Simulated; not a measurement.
System: YbS (Fm-3m), space group Fm-3m.

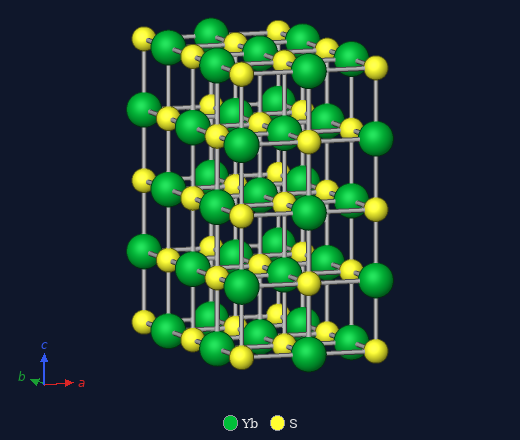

The structure (ytterbium green, sulfur yellow). 1×2×2 conventional cells are drawn. Some periodic images of atoms are drawn too.

```xyz
2
Lattice="0.0000 2.7992 2.7992 2.7992 0.0000 2.7992 2.7992 2.7992 0.0000" Properties=species:S:1:pos:R:3 pbc="T T T"
Yb    2.7992    2.7992    2.7992
S     0.0000    0.0000    0.0000
```

Method: DFT PBEsol+U, scalar-relativistic, plane waves, PAW. Run with cutoff 420 eV, 8×8×8 k-mesh, 4×4×4 q-mesh, fixed occupations, U eff Yb: 6.0 eV, Hubbard terms Yb f U_eff 6 eV. The phonon runs are without spin polarisation, although Yb often carries a moment. Spin-orbit coupling is left out, which can matter for the heavy elements here.

Phonopy on the run's constants, 17x17x17 mesh, Gaussian sigma 2.1 cm-1. Interpolated from a 4×4×4 q mesh.

The database entry behind the starting cell differs from later determinations by our own check (about 0.3 % short), so it need not match the best structure at ambient conditions.

Question: Give the partial phonon density of states against wavenumber at this level of theory.

The top quarter of the spectrum is 96 % motion of S, the lightest element. Distinct peaks of the partial phonon density of states (S) stand at 219 and 264 cm⁻¹; the one at 219 cm⁻¹ is strongest.

The partial phonon density of states has structure finer than the step of the table below, so its rows give means over 20 cm⁻¹, whole bins alone (the curve runs from -10 to 289 cm⁻¹). Peaks (cm⁻¹: height): S 219.2: 0.120, 264.3: 0.0438; Yb 83.9: 0.110, 106.5: 0.0395.

Partial phonon density of states against wavenumber; means over each step; values in 1/cm⁻¹/cell:

```csv
wavenumber (cm⁻¹),S,Yb
0,4.7e-6,2.6e-5
20,1.5e-4,8.9e-4
40,6.3e-4,0.00459
60,0.00173,0.0198
80,0.00248,0.0705
100,8.0e-4,0.0276
120,3.5e-4,0.0201
140,1.6e-6,4.1e-4
160,0,0
180,2.1e-6,2.0e-7
200,0.00926,0.00106
220,0.0713,0.00302
240,0.0222,7.8e-4
260,0.0396,0.00117
```

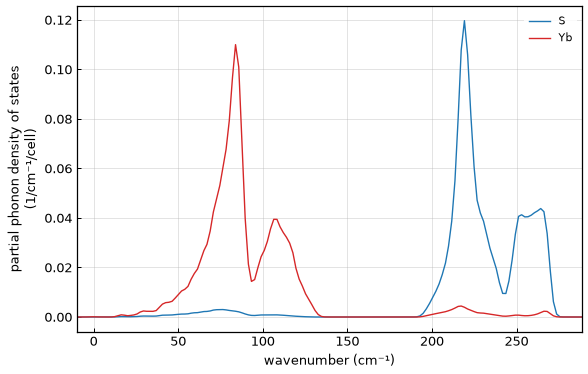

Partial phonon density of states, plotted against wavenumber.

Run time: 1.9 min on 4 threads of Arm Neoverse V2, shared host (DFPT phonons, PBEsol+U, YbS, 2 atoms, k-mesh 8×8×8, cutoff 420 eV, q-mesh 4×4×4).

[Logs are printed without paths, hosts, clocks, repeated set-up lines and the standing remarks that a program may print on its own settings, such as how far it seeks lower states.]

[Hosts, paths, dates, database ids (printed as entryN), source tags and the programs' standing remarks are cut or masked in the printed files.]
